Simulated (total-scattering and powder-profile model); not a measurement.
# G(r) of NaFeO₂ with X-rays and with neutrons

NaFeO₂ in the orthorhombic space group Pna2₁; a = 5.672 Å, b = 7.136 Å and c = 5.377 Å. Both functions were computed from this structure, cut at Q = 25 Å⁻¹.

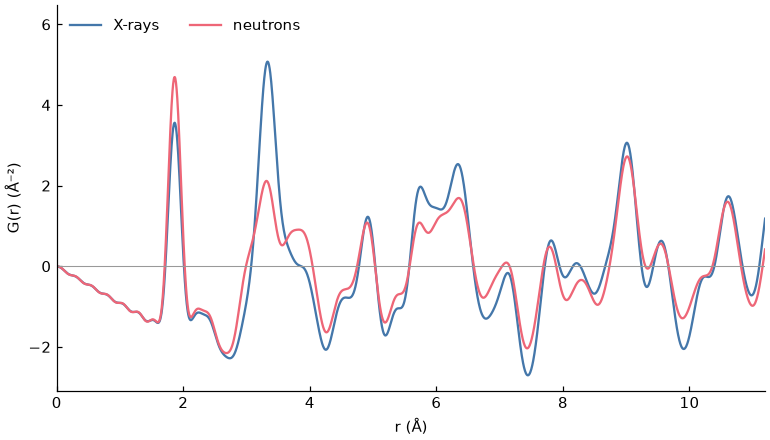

Every pair of atoms contributes at the same distance to both curves, but not with the same weight, since it counts by the product of what both atoms scatter. Fe–Fe pairs, nearest at 3.31 Å, have a weight of 3.85 with X-rays and 2.34 with neutrons (1 would be a pair of average scatterers). X-rays weigh atoms by their electrons (Fe 26, Na 11 and O 8), neutrons by nuclear scattering lengths (Fe 9.4 fm, Na 3.6 fm and O 5.8 fm).
